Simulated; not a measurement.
# How the lattice of TiOs takes up heat

TiOs (space group Pm3̄m, No. 221); a = 3.062 Å. The phonons behind the curve were computed with PBEsol by linear response on a 4 × 4 × 4 mesh of wavevectors (a plane-wave cutoff of 420 eV and 16 × 16 × 16 k-points), at the computed lattice constants.

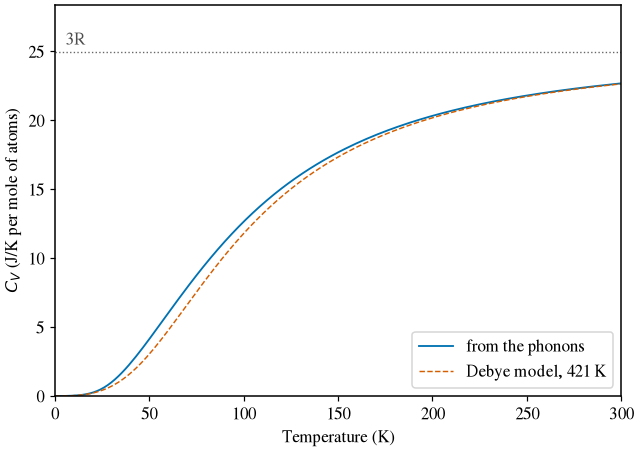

At 300 K the heat capacity is 22.7 J/K per mole of atoms, 91 % of the classical 3R = 24.9. Half of 3R is reached at 99 K and 90 % at 284 K. The highest phonon frequency is 401 cm⁻¹, which corresponds to 576 K: far below that temperature the stiffest modes are hardly excited. The dashed line is a Debye model with 421 K, taken from the second moment of the spectrum. It departs most near 64 K, where it is 1.3 J/K lower than the sum over the computed modes. All of this is harmonic, at constant volume.

Cost of the run (DFPT phonons, PBEsol, TiOs, 2 atoms, k-mesh 16×16×16, cutoff 420 eV, q-mesh 4×4×4): 8.3 min of wall time on 4 threads of Arm Neoverse V2, shared host.
